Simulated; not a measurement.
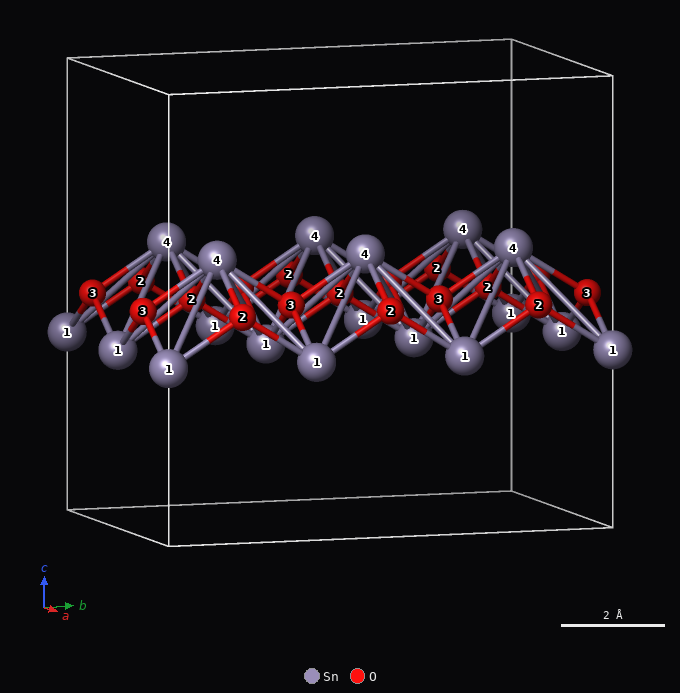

Fig. 1: The structure (ball-and-stick view of the 2 × 3 repeat of the cell, with the vacuum cut short, seen slightly off an axis; atoms are numbered from 1 in the order of the input). An atom can appear more than once, as a periodic image.

Run report: SnO, single-point calculation

System: SnO (slab, 4 atoms in the cell).
Method: DFT, PBE, dispersion d3bj, plane waves, PAW, no spin polarisation.

The structure derives from an entry of the Crystallography Open Database. Some settings of this run were made unusual or wrong on purpose. Figures and captions count atoms from 1; the log counts them from 0 in places.

### Output
```
Warning: crystal.periodic: the lattice vector that does not repeat stood 0.000° off the slab's normal, 24.508 Å along it as the deck builds it. The run solves the slab on a vector along the normal, 27.582 Å long, with every atom where it was (on the deck's vector they left 22.62 Å outside them, and the widest stretch free of ions among them is 0.95 Å). A fractional position that the run reports is one of the run's cell, which starts as this one, and not of the deck's: it goes into a deck with that cell's vectors. The slab on that cell runs as it stands in a deck that lists each atom with its symbol and moment, types crystal.periodic and leaves out crystal.checkpoint, crystal.saddle_side, crystal.structure_sha256, crystal.space_group, crystal.setting, crystal.reduce_to_primitive, crystal.supercell, crystal.defects and each atom's wyckoff. Where those keys changed the vectors of the plane, lay the indices of each lattice_plane and lattice_line anew on these rows. Along the normal they count this vector already. An outside_sphere can name other atoms there (type this run's as sites). In the order of the run's atom list the slab is: crystal.lattice: [[3.05652073, 4.31e-6, 0.0], [-4.18e-6, 3.05652073, 0.0], [0.0, -0.0, 27.582407091830873]]; position: [0.9998505514, 0.9998505514, 0.40997823738473926]; position: [0.9998515523999999, 0.4998510996, 0.4442610105822241]; position: [0.4998510996, 0.9998515523999999, 0.4442610105822241]; position: [0.49984945039999995, 0.49984945039999995, 0.4785438103464826];
Warning: the atoms were moved onto the symmetric positions of the space group found under crystal.symmetry.tolerance 1.0e-5 (fractional; no operation is sought that the atoms, as they stand in a round, miss by more than twice it, and no atom is moved by as much as it), and the run uses the moved positions. Before a round's move an operation carried an atom to 1.05e-5 Å from where it should land, the largest such distance. Atom 3 (counting from 0) moved farthest, by 5.24e-6 Å; the longest move in fractions of the cell, of whichever atom, is 0.17 of the tolerance, in 1 round. To run the atoms as typed, lower crystal.symmetry.tolerance until the operations that they miss are no longer found, or set crystal.symmetry.detect: false (a key that needs symmetry detection or time reversal refuses this as the deck is read). The cell that the run holds for the slab and the positions used, fractions of it, in the order of the run's atom list, to be typed as slab_cell_height_set says: crystal.lattice: [[3.056520730000001, 4.245000000000001e-6, 0.0], [-4.245000000000001e-6, 3.0565207300000004, 0.0], [0.0, 0.0, 27.582407091830873]]; position: [0.99985066345, 0.99985066345, 0.40997823738473926]; position: [0.99985066345, 0.49985066344999995, 0.4442610105822241]; position: [0.49985066344999995, 0.99985066345, 0.4442610105822241]; position: [0.49985066344999995, 0.49985066344999995, 0.4785438103464826]; The lattice was moved too: crystal.lattice misses the space group found at crystal.symmetry.tolerance 1.0e-5 in a digit that the deck types, which is why this is a warning: making the lattice exact moves one of its numbers by a whole unit of that number's last typed decimal, or more. The operation that it misses by the most changes a squared length by the fraction 8.51e-8. The run uses the lattice that is a stretch of the typed one, with no rotation, onto the one that keeps every operation to a double's rounding (on a very oblique basis the stretch itself rounds by more); the deck's lattice vector that moved farthest moved by 6.50e-8 Å. To run the lattice as typed, set crystal.symmetry.detect: false, as for the atoms. crystal.lattice made exact, in Å and degrees: [[3.056520730000001, 4.245000000000001e-6, 0.0], [-4.245000000000001e-6, 3.0565207300000004, 0.0], [0.0, 0.0, 27.582407091830873]]. It is of the cell that the run set for the slab: pasted over the deck's crystal.lattice together with the atoms' positions on it (this notice's atoms.positions_frac where the atoms moved, else slab_cell_height_set's deck.positions_frac) it runs the same cell (given as lengths and angles, that cell in the form's own orientation, a rigid turn of the misfit's size from the one run here, for which a checkpoint.post_process_only pass over this run's state can be refused: where this run relaxes nothing, give such a pass this deck's own crystal.lattice, as typed; behind a relaxation, as crystal.lattice, the state's own cell, identity.cell in its checkpoint.json), and a matrix so pasted ends this notice, except on a very skew basis of the lattice, where the rounding of the pasted numbers themselves can read as a misfit: the cell is then moved again, and that move is told again. The lattice as run is in this notice's lattice.as_run_ang field (Run.prep()["deck_notices"] in Python, the deck_notice line of an events file, deck_notices of dft run --dry-run=json, or deck_notices in record.json in the deck's checkpoint.write directory).
crystal.periodic: the lattice vector that does not repeat stood 0.000° off the slab's normal, 24.508 Å along it as the deck builds it. The run solves the slab on a vector along the normal, 27.582 Å long, with every atom where it was (on the deck's vector they left 22.62 Å outside them, and the widest stretch free of ions among them is 0.95 Å). A fractional position that the run reports is one of the run's cell, which starts as this one, and not of the deck's: it goes into a deck with that cell's vectors. The slab on that cell runs as it stands in a deck that lists each atom with its symbol and moment, types crystal.periodic and leaves out crystal.checkpoint, crystal.saddle_side, crystal.structure_sha256, crystal.space_group, crystal.setting, crystal.reduce_to_primitive, crystal.supercell, crystal.defects and each atom's wyckoff. Where those keys changed the vectors of the plane, lay the indices of each lattice_plane and lattice_line anew on these rows. Along the normal they count this vector already. An outside_sphere can name other atoms there (type this run's as sites). In the order of the run's atom list the slab is: crystal.lattice: [[3.05652073, 4.31e-6, 0.0], [-4.18e-6, 3.05652073, 0.0], [0.0, -0.0, 27.582407091830873]]; position: [0.9998505514, 0.9998505514, 0.40997823738473926]; position: [0.9998515523999999, 0.4998510996, 0.4442610105822241]; position: [0.4998510996, 0.9998515523999999, 0.4442610105822241]; position: [0.49984945039999995, 0.49984945039999995, 0.4785438103464826];
Engine: dft, x86_64-unknown-linux-gnu
Pseudopotentials: kind: paw
Pseudopotential: Sn, paw, valence charge 14, recommended cutoff 420 eV (normal), Sn.paw
Pseudopotential: O, paw, valence charge 6, recommended cutoff 420 eV (normal), O.paw
Functional definition: PBE
  parameter kappa = 0.804
  parameter beta = 0.06672455060314922
  exchange = pbe_x(kappa = kappa, mu = beta*pi^2/3)
  correlation = pbe_c(beta = beta)
Crystal: 4 atoms, lattice volume = 257.684 Å³
Basis set: ecut = 420 eV, 5029 PW (Γ), exchange–correlation on 48×48×384 points (8 copies of the dense FFT grid, shifted against one another)
Bands: 24, of which v1, the nominal top of the filled ones, is band 20 counted from 1 (19 counted from 0)
Symmetry: 8 space group operations
k-points: 10 of 36
Non-local potential: Sn, projectors of the file, l = 0: 2, l = 1: 2, l = 2: 2, l = 3: 2
Non-local potential: O, projectors of the file, l = 0: 2, l = 1: 2, l = 2: 1
PAW form: soft (Blöchl's): semilocal exchange-correlation on the pseudo side does not see the compensation charge
PAW one-centre angular grid: Sn, 590 points (default); XC on 64 Gauss nodes
PAW one-centre angular grid: O, 110 points (default); XC on 64 Gauss nodes
Initial density: superposition of atomic densities (neutral atoms: chi_scale 0, normalization atom, screened)
Initial wavefunctions: pseudopotential atomic-orbital guess
Functional: x = pbe(κ = 0.804, μ = 0.2195149727645171), c = pbe(β = 0.06672455060314922)
SCF iter   1: F=—  HF=-13173.989855 eV  |F-HF|=—  |Δ(HF+E_count)|=         —  Δρ=8.81e-2  dr2=1.47e1  ethr=3.10e-3  p=0.026 e·Å  V_vac-E_F(+/−)=5.56/4.55 eV  ⟨swp⟩=18.8  Hψ=2595  notcnv=0
efield: sawtooth ramp at fractional position 0.7305 (placed from the atoms, in the widest stretch of the axis that holds none; the zero of the levels goes with the place), width 0.4275; the density the first Hamiltonian is built on has a dipole p = 0.026 e·Å; `efield.dipole_correction` is off, so that where the cell repeats along the axis the dipole's images put a field D = 1.85e-2 V/Å through it; the planar-averaged density in the ramp window peaks in size at 3.4e-6 e/Å³
preconditioner: auto → none  [insulator: Δε(μ)=1.334 eV  Ē_g=21.039 eV  σ=0.020 eV  W_gap=1.00  n_scr=16 (ndim 8)  ℏωp=13.9 eV  f_vac=0.764  D(μ)=0.00/eV (n_scr^D=0)  ε∞_Penn≈1.4]
SCF iter   2: F=—  HF=-13169.492270 eV  |F-HF|=—  |Δ(HF+E_count)|=    4.50e0  Δρ=3.12e-2  dr2=2.12e0  ethr=3.10e-3  p=0.019 e·Å  V_vac-E_F(+/−)=4.25/3.11 eV  ⟨swp⟩=5.7  Hψ=1006  notcnv=0
SCF iter   3: F=—  HF=-13168.946264 eV  |F-HF|=—  |Δ(HF+E_count)|=   5.46e-1  Δρ=9.90e-3  dr2=1.37e-1  ethr=3.10e-3  p=0.028 e·Å  V_vac-E_F(+/−)=5.30/4.33 eV  ⟨swp⟩=5.7  Hψ=814  notcnv=0
SCF iter   4: F=—  HF=-13168.940426 eV  |F-HF|=—  |Δ(HF+E_count)|=   5.84e-3  Δρ=3.98e-3  dr2=1.76e-2  ethr=3.42e-4  p=0.018 e·Å  V_vac-E_F(+/−)=5.13/3.96 eV  ⟨swp⟩=4.7  Hψ=748  notcnv=0
SCF iter   5: F=—  HF=-13168.946374 eV  |F-HF|=—  |Δ(HF+E_count)|=   5.95e-3  Δρ=8.12e-4  dr2=7.76e-3  ethr=4.39e-5  p=0.036 e·Å  V_vac-E_F(+/−)=4.90/4.08 eV  ⟨swp⟩=7.4  Hψ=813  notcnv=0
SCF iter   6: F=—  HF=-13168.944916 eV  |F-HF|=—  |Δ(HF+E_count)|=   1.46e-3  Δρ=2.55e-4  dr2=3.33e-4  ethr=1.94e-5  p=0.020 e·Å  V_vac-E_F(+/−)=5.05/3.93 eV  ⟨swp⟩=6.8  Hψ=724  notcnv=0
SCF iter   7: F=—  HF=-13168.944889 eV  |F-HF|=—  |Δ(HF+E_count)|=   2.67e-5  Δρ=7.03e-5  dr2=1.67e-5  ethr=8.32e-7  p=0.023 e·Å  V_vac-E_F(+/−)=5.03/3.95 eV  ⟨swp⟩=3.5  Hψ=614  notcnv=0
SCF iter   8: F=—  HF=-13168.945018 eV  |F-HF|=—  |Δ(HF+E_count)|=   1.29e-4  Δρ=1.71e-5  dr2=1.23e-6  ethr=4.18e-8  p=0.023 e·Å  V_vac-E_F(+/−)=5.02/3.95 eV  ⟨swp⟩=3.5  Hψ=655  notcnv=0
SCF iter   9: F=—  HF=-13168.945018 eV  |F-HF|=—  |Δ(HF+E_count)|=   1.73e-7  Δρ=6.20e-6  dr2=1.61e-7  ethr=3.06e-9  p=0.023 e·Å  V_vac-E_F(+/−)=5.02/3.95 eV  ⟨swp⟩=3.3  Hψ=551  notcnv=0
SCF iter  10: F=-13168.945018 eV  HF=-13168.945018 eV  |F-HF|=5.82e-11  |Δ(HF+E_count)|=   2.82e-8  Δρ=9.97e-7  dr2=1.38e-9  ethr=2.50e-10  p=0.023 e·Å  V_vac-E_F(+/−)=5.02/3.95 eV  ⟨swp⟩=16.4  Hψ=1960  notcnv=0
SCF 1 converged in 10 iterations: F = -13168.945018 eV  dr2 = 1.38e-9
  greatest PAW one-centre occupation: 0.997 electrons in one spin orbital (limit 2), on the Sn atom at site 0 (counted from 0), in its partial waves of l = 2
```

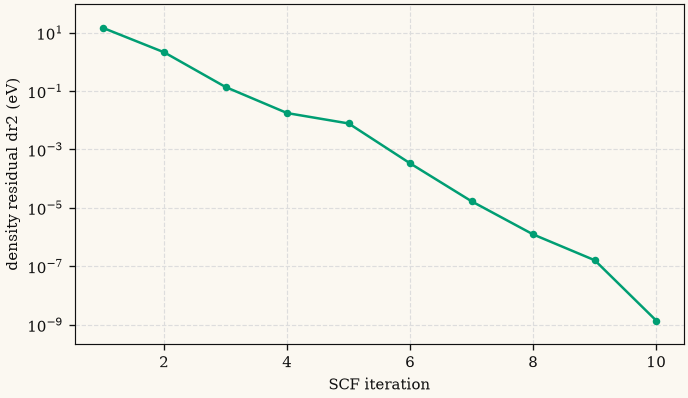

Fig. 2: Convergence of the self-consistent field: density residual dr2 against the SCF iteration. The residual falls at every step.

```
SCF converged after 10 iterations
Free energy (F): -13168.945018 eV
Harris-Foulkes:  -13168.945018 eV  (|F-HF|=5.82e-11)
Internal energy: -13168.945018 eV  (E = F + TS)
E sigma→0 (E₀):  -13168.945018 eV
Fermi energy:    -4.515224 eV
Dipole field:    D = 0.016225 V/Å  (p = 0.023105 e·Å, saw-weighted)
Work function:   not extracted (applied field tilts the vacuum); planar V_es + V_field profile in the machine report
Levels:          The Fermi level and band energies are counted from a zero that moves with the ramp; work functions are not
--- Per-component energies (eV) ---
  E_band       = -892.493282
  E_kinetic    = 790.999926
  E_local      = -92288.734527  (includes V_loc(G=0)·N_el)
  E_nonlocal   = 45.237448
  E_hartree    = 45883.919686
  E_xc         = -925.817965
  E_vxc        = -398.638288  (∫ρ·V_xc dr)
  E_paw        = -8609.135846  (= ΣΔE_a)
  E_vpaw       = -809.201163  (= ΣTr[D̂ρ^β])
  E_aug_tail   = 0.005384  (compensation charges beyond the density's cutoff)
  E_efield     = -0.002311  (sawtooth field / dipole correction)
  E_vefield    = -0.002311  (∫n·V_field dr)
  E_ewald      = 41935.490033
  E_disp       = -0.906846  (pairwise vdW)
  E_smearing   = -0.000000  (= −TS)
  E_closure    = 0.000000  (closes the sum)
  Σ components = -13168.945018   (vs F -13168.945018, Δ=0.00e0)
--- Forces (eV/Å), atoms counted from 1 ---
  atom   1  Sn    -0.00000000     0.00000000   -24.30043278
  atom   2  O     -0.00000000     0.00000000    -0.05049432
  atom   3  O     -0.00000000     0.00000000    -0.05049432
  atom   4  Sn    -0.00000000     0.00000000    24.40142122
  max |Σ_I F_I| component: 2.03e-7 eV/Å
--- 2D stress c σ (N/m, compression-positive) ---
      107.439486      -0.000000       0.000000
       -0.000000     107.439486       0.000000
        0.000000       0.000000       0.000000
  P = ½ c Tr σ = 107.4395 N/m
--- Band table (eV; the first three rows and the last of 10) ---
  k-point 0: bands = ["-33.8750", "-32.0678", "-28.9819", "-28.9819", "-28.8830", "-28.4603", "-27.9558", "-27.8532", "-27.8532", "-27.6566", "-27.6285", "-22.8222", "-18.4037", "-16.2190", "-16.2190", "-11.3373", "-11.3373", "-11.3278", "-10.6832", "-7.5116", "-2.2605", "-1.2556", "-0.5171", "0.1961"]
  k-point 1: bands = ["-33.7189", "-32.1748", "-28.9478", "-28.8995", "-28.7926", "-28.3115", "-28.1547", "-27.7460", "-27.7244", "-27.6728", "-27.5497", "-23.1703", "-18.3530", "-16.2671", "-15.9208", "-12.6088", "-11.7209", "-11.6921", "-10.0809", "-7.2269", "-1.2074", "-0.9593", "-0.5229", "-0.0462"]
  k-point 2: bands = ["-33.3387", "-32.4757", "-28.8470", "-28.7222", "-28.5999", "-28.4316", "-27.9417", "-27.7002", "-27.6869", "-27.6357", "-26.9774", "-24.2950", "-18.0029", "-15.7860", "-15.1019", "-14.8000", "-13.0255", "-12.7105", "-8.6633", "-6.6269", "-2.6663", "-2.0067", "0.6432", "1.1826"]
  k-point 9: bands = ["-32.7685", "-32.7685", "-28.5903", "-28.5653", "-28.1024", "-28.0695", "-27.7338", "-27.7338", "-27.5491", "-27.5219", "-24.9081", "-24.9081", "-20.5268", "-20.5240", "-15.8308", "-15.8308", "-10.1717", "-10.1688", "-5.4498", "-5.3982", "-1.9703", "-1.9703", "-0.7157", "-0.6730"]
```

This output came from the following input.

### Input
```yaml
crystal:
  lattice:
    - [3.05652073, 4.31e-06, 0.0]
    - [-4.18e-06, 3.05652073, 0.0]
    - [0.0, 0.0, 24.50754389]
  atoms:
    - { symbol: Sn, position: [0.9998505514, 0.9998505514, 0.4614165619] }
    - { symbol: O, position: [0.9998515524, 0.4998510996, 0.5000006571] }
    - { symbol: O, position: [0.4998510996, 0.9998515524, 0.5000006571] }
    - { symbol: Sn, position: [0.4998494504, 0.4998494504, 0.5385847822] }
  periodic: [true, true, false]
basis:
  ecutwfc: 420
kpoints:
  mp_grid: { grid: [6, 6, 1] }
hamiltonian:
  xc: pbe
  dispersion: d3bj
scf:
  occupations: { method: gaussian, width: 0.02 }
  max_iter: 100
output:
  forces: true
  eigenvalues: true
  stress: true
efield:
  axis: 3
  amplitude: 0.1
```

Command:
```bash
dft run input.yaml --threads 2 --pin off --max-ram 5120MiB --backend cpu --events-out ev --progress --plain --runs-dir out
```

### Outcome

```tsv
quantity	value
outcome	converged
electrons treated	40
free energy	−13168.9450 eV
Fermi energy	−4.515 eV
gap on the k-point mesh	1.77 eV
largest force (length of the vector)	24.401 eV/Å
hardware	2 threads of AMD EPYC (Zen 5), 32 GiB of memory available, shared host
wall time	1.9 s (CPU time 3.6 s)
peak memory	0.46 GiB
```

A setting was made wrong on purpose: a lattice far too small (`crystal.lattice`). The atoms are squeezed together and the pressure is enormous. The run converged all the same; its numbers are those of the faulty input and shouldn't be used. The program warns: the structure was made exactly symmetric.
